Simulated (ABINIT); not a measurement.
# Electron bands of NbAgO₃

NbAgO₃ in the cubic space group Pm3̄m; a = 4.024 Å. These bands were computed with LDA in ABINIT (a plane-wave cutoff of 1061 eV). Dots are the computed points. Zero is the top of the valence band.

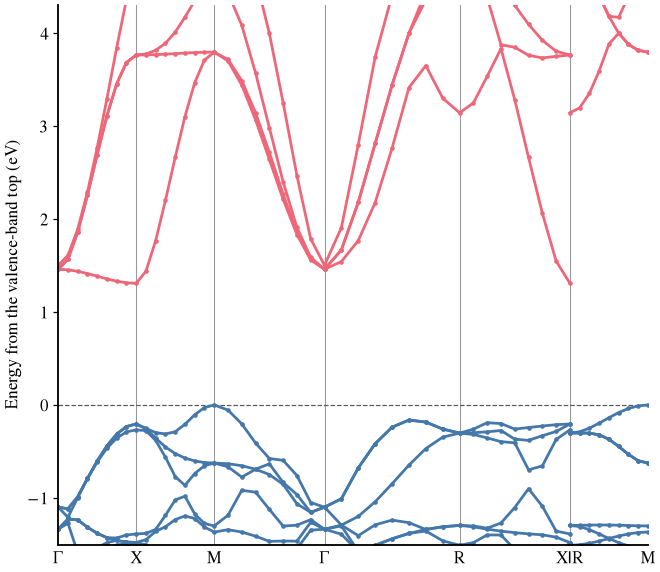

Along this path the valence-band top lies at M and the conduction-band bottom at X. That makes an indirect gap of 1.31 eV. Vertical transitions start at 1.51 eV, at X. Gaps from LDA tend to fall short of measured ones, often by a third or more. The run leaves out spin–orbit coupling, which splits some of these bands by up to a few tenths of an eV. The run says nothing on whether this crystal structure is the stable one.

Wall times in the study that this comes from, which may hold more runs than are used here (ABINIT, LDA, NbAgO3, 5 atoms, cutoff 39 Ha), all on 1 thread of Arm Neoverse V2, shared host:

| run | k-mesh | wall time |
| --- | --- | --- |
| SCF | 6×6×6 | 2.1 min |
| bands | – | 2.5 min |

Each time is that of one step. Some steps read the files of earlier runs, which need not all be listed here.
